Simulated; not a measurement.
# The Sr-Tl system: small convex hull, by script

Aim: a small convex hull, for the Sr-Tl system, run from a script.

Computed with an electronic-structure code, driven from Python. Level of theory: DFT PBEsol, plane waves, PAW.

### Step 1. The structure

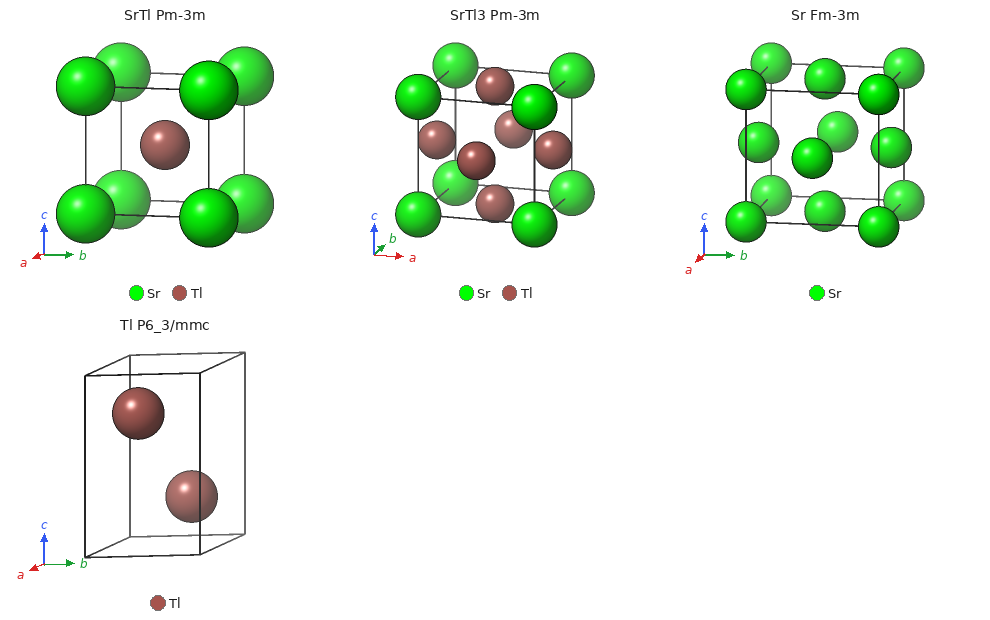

The starting structures, one conventional cell each, each at its own scale.

srtl_srtl_pm_3m.vasp, read by the script:

```text
SrTl
1.0
   4.03200000    0.00000000    0.00000000
   0.00000000    4.03200000    0.00000000
   0.00000000    0.00000000    4.03200000
Sr Tl
1 1
Direct
   0.00000000    0.00000000    0.00000000
   0.50000000    0.50000000    0.50000000
```

The script reads srtl_srtl3_pm_3m.vasp:

```text
SrTl3
1.0
   4.94418734    0.00000000    0.00000000
   0.00000000    4.94418734    0.00000000
   0.00000000    0.00000000    4.94418734
Sr Tl
1 3
Direct
   0.00000000    0.00000000    0.00000000
   0.00000000    0.50000000    0.50000000
   0.50000000    0.00000000    0.50000000
   0.50000000    0.50000000    0.00000000
```

Input file srtl_sr.vasp:

```text
Sr
1.0
   0.00000000    3.04235000    3.04235000
   3.04235000    0.00000000    3.04235000
   3.04235000    3.04235000    0.00000000
Sr
1
Direct
   0.00000000    0.00000000    0.00000000
```

Input file srtl_tl.extxyz:

```xyz
2
Lattice="3.456 0.0 0.0 -1.728 2.9929838 0.0 0.0 0.0 5.525" Properties=species:S:1:pos:R:3 pbc="T T T"
Tl   -0.00000000    1.99532253    1.38125000
Tl    1.72800000    0.99766127    4.14375000
```

### Step 2. Script

Contents of hull.py:

```python
"""Stability of Sr-Tl compounds against each other, after relaxing cells and atoms."""

from collections import Counter
import csv
import warnings

import dft as az
from ase.io import read
import numpy as np


def run_phase(name, crystal):
    calc = (
        crystal.calculation()
        .accuracy("low")  # preset for grids and thresholds
        .functional(az.Functional.PBESOL)
        .scf(extra_bands=4)
        .basis(520)  # a bare number is in eV
        .kpoints(spacing=0.39)  # sampling of the Brillouin zone
        .occupations("gaussian", width=0.1)
    )
    calc = calc.relax(force_tolerance=0.01, max_steps=40, cell=True)
    return calc.run(threads=1, backend="cpu")


def counts(outcome):
    return Counter(site.symbol for site in outcome.lattice.sites)

def formation_energy(outcome, mu):
    n = counts(outcome)
    return (outcome.report["energy_sigma0_ev"] - sum(k * mu[element] for element, k in n.items())) / sum(n.values())

warnings.simplefilter("ignore")

phases = {}
atoms = read("srtl_srtl_pm_3m.vasp", format="vasp")
srtl_pm_3m = az.Crystal.from_ase(atoms)
phases["SrTl Pm-3m"] = srtl_pm_3m
atoms = read("srtl_srtl3_pm_3m.vasp", format="vasp")
srtl3_pm_3m = az.Crystal.from_ase(atoms)
phases["SrTl3 Pm-3m"] = srtl3_pm_3m
atoms = read("srtl_sr.vasp", format="vasp")
sr = az.Crystal.from_ase(atoms)
phases["Sr"] = sr
tl = az.Crystal.from_extxyz("srtl_tl.extxyz")
phases["Tl"] = tl

done = {name: run_phase(name, crystal) for name, crystal in phases.items()}

# chemical potentials of the elements at zero temperature
references = {"Sr": "Sr", "Tl": "Tl"}
mu = {element: done[name].report["energy_sigma0_ev"] / len(done[name].lattice.sites) for element, name in references.items()}
points = sorted((counts(o)["Tl"] / len(o.lattice.sites), formation_energy(o, mu), name) for name, o in done.items())

# walk in x and drop points that lie above the chord
hull = []
for x, e, _ in points:
    while len(hull) > 1 and (hull[-1][0] - hull[-2][0]) * (e - hull[-2][1]) - (hull[-1][1] - hull[-2][1]) * (x - hull[-2][0]) <= 0:
        hull.pop()
    hull.append((x, e))
rows = [(name, x, e, e - np.interp(x, *zip(*hull))) for x, e, name in points]
with open("hull.csv", "w", newline="") as handle:
    writer = csv.writer(handle)
    writer.writerow(["phase", "x(Tl)", "E_form (eV/atom)", "above hull (eV/atom)"])
    writer.writerows([round(v, 4) if isinstance(v, float) else v for v in row] for row in rows)
print(open("hull.csv").read())
print("on the hull of these phases:", ", ".join(row[0] for row in rows if row[3] < 1e-6))
```

### Step 3. The calls as engine input

The engine receives this input (first run):

```yaml
crystal:
  lattice:
    - [4.032, 0.0, 0.0]
    - [0.0, 4.032, 0.0]
    - [0.0, 0.0, 4.032]
  atoms:
    - { symbol: Sr, position: [0.0, 0.0, 0.0] }
    - { symbol: Tl, position: [0.5, 0.5, 0.5] }
accuracy: low
basis:
  ecutwfc: 520.0
kpoints:
  mp_grid:
    kspacing: 0.39
hamiltonian:
  xc: pbesol
scf:
  n_extra_bands: 4
  occupations:
    method: gaussian
    width: 0.1
relax:
  f_tol: 0.01
  max_steps: 40
  cell: {}
```

### Step 4. Launch

Started as:

```
> python hull.py
```

The program printed:

```text
phase,x(Tl),E_form (eV/atom),above hull (eV/atom)
Sr,0.0,0.0,0.0
SrTl Pm-3m,0.5,-0.3577,0.0
SrTl3 Pm-3m,0.75,-0.3129,0.0
Tl,1.0,0.0,0.0

on the hull of these phases: Sr, SrTl Pm-3m, SrTl3 Pm-3m, Tl
```

Run time: 21 s. Hardware: 1 thread of Arm Neoverse V1, shared host; peak memory 0.52 GiB.

### Step 5. What each run gave

One row for each of the 4 runs:

| run | system | space group at the end | energy (eV/atom) | from the elements (meV/atom) | final volume (Å³/atom) | pressure (GPa) | SCF cycles in all | CPU time (s) |
| --- | --- | --- | --- | --- | --- | --- | --- | --- |
| 1 | SrTl (2 atoms) | Pm-3m | -7394.3039 | -357.7 | 32.01 | 0.03 | 20 | 3.2 |
| 2 | SrTl3 (4 atoms) | Pm-3m | -9345.1163 | -312.9 | 28.87 | 0.02 | 22 | 10 |
| 3 | Sr (1 atom) | Fm-3m | -3492.2318 | 0.0 | 51.54 | -0.01 | 20 | 2.3 |
| 4 | Tl (2 atoms) | P6_3/mmc | -11295.6606 | 0.0 | 28.54 | 0.01 | 17 | 3.5 |

Energies are extrapolated to zero smearing width, as in the script. Totals carry meaning only in balanced differences at one level of theory.

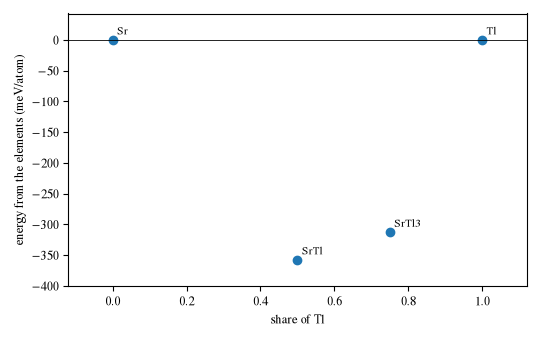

Energy from the elements against composition.

### Step 6. The relaxation of run 1, step by step

Step by step:

| step | E - E(step 1) (eV/cell) | largest force component (eV/Å) | pressure (GPa) | volume (Å³) |
| --- | --- | --- | --- | --- |
| 1 | 0.0000 | 0.0000 | -0.50 | 65.55 |
| 2 | -0.0019 | 0.0000 | -0.24 | 64.73 |
| 3 | -0.0024 | 0.0000 | 0.03 | 64.01 |
| 4 | -0.0024 | 0.0000 | 0.03 | 64.01 |

Step 1 is the start. Step 4 repeats the geometry before it on a plane-wave basis chosen anew for that cell, so its energy need not be comparable with the rows above.

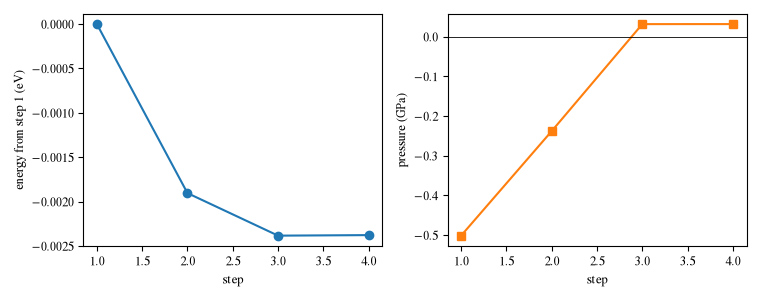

Energy and pressure along the relaxation.

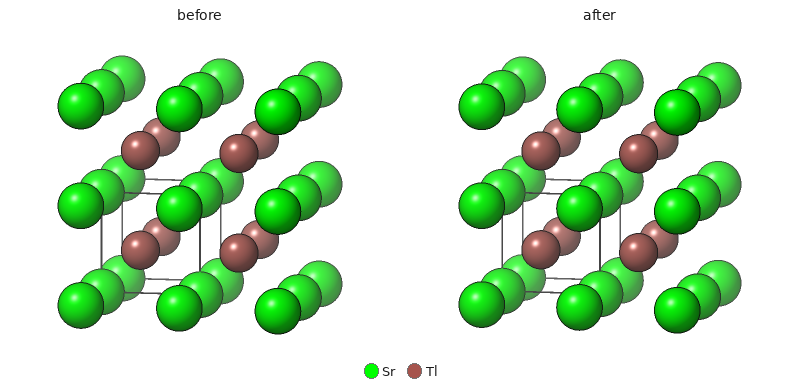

The structure before (left) and after (right) the relaxation, drawn at the same scale. The change is too small to see at this scale.

|  | before | after | change |
| --- | --- | --- | --- |
| a (Å) | 4.032 | 4.000 | -0.8 % |
| b (Å) | 4.032 | 4.000 | -0.8 % |
| c (Å) | 4.032 | 4.000 | -0.8 % |
| volume (Å³/atom) | 32.77 | 32.01 | -2.3 % |
| shortest distance (Å) | 3.492 | 3.464 | -0.8 % |
| space group (0.01 Å) | Pm-3m | Pm-3m | same |

Forces and stress were held to the start's 48 operations: a distortion of lower symmetry was not tested.

### Step 7. The relaxation of run 3, step by step

The steps of the relaxation:

| step | E - E(step 1) (eV/cell) | largest force component (eV/Å) | pressure (GPa) | volume (Å³) |
| --- | --- | --- | --- | --- |
| 1 | 0.0000 | 0.0000 | -1.01 | 56.32 |
| 2 | -0.0086 | 0.0000 | -0.72 | 54.74 |
| 3 | -0.0161 | 0.0000 | 0.10 | 51.14 |
| 4 | -0.0162 | 0.0000 | -0.01 | 51.54 |
| 5 | -0.0162 | 0.0000 | -0.01 | 51.54 |

Step 1 is the start. Step 5 repeats the geometry before it on a plane-wave basis chosen anew for that cell, so its energy need not be comparable with the rows above.

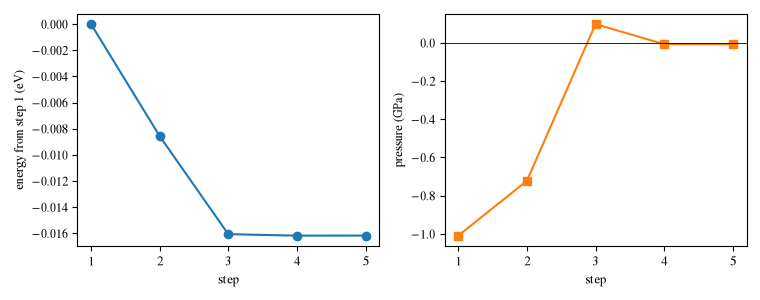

Energy and pressure along the relaxation.

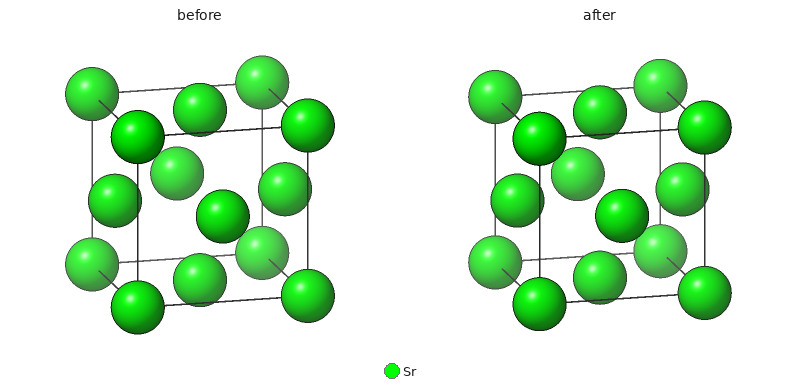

Before and after, at one scale.

Lengths and angles in the start's conventional setting:

|  | before | after | change |
| --- | --- | --- | --- |
| a (Å) | 6.085 | 5.908 | -2.9 % |
| b (Å) | 6.085 | 5.908 | -2.9 % |
| c (Å) | 6.085 | 5.908 | -2.9 % |
| volume (Å³/atom) | 56.32 | 51.54 | -8.5 % |
| shortest distance (Å) | 4.303 | 4.177 | -2.9 % |
| space group (0.01 Å) | Fm-3m | Fm-3m | same |

The run keeps the 48 symmetry operations of the start, so it could not have lowered the symmetry.

### Step 8. Outcome

```
                                 quantity                            value
              on the hull of these phases  Sr, SrTl Pm-3m, SrTl3 Pm-3m, Tl
                            runs compared                                4
 energy of SrTl (run 1) from the elements                    -358 meV/atom
energy of SrTl3 (run 2) from the elements                    -313 meV/atom
```

What this shows: Among these few phases the hull runs through Sr, SrTl Pm-3m, SrTl3 Pm-3m, Tl; other phases, not tried, may lie lower. SrTl lies 358 meV/atom below its elements, the most of the cells tried. The dearest, run 2 (SrTl3 (4 atoms)), took some 4.4 times as long as run 3 (Sr (1 atom)). In run 1, the volume shrank by 2.3 % over 2 moves, and the space group stayed Pm-3m. In run 3, over 3 moves the cell shrank by 8.5 % in volume, and the space group stayed Fm-3m. Caveats:
- Spin-orbit coupling, which matters for elements this heavy, is left out.
- Differences under about 40 meV an atom lie within the error of mesh and functional, so such verdicts may flip; only the cells listed enter the hull.
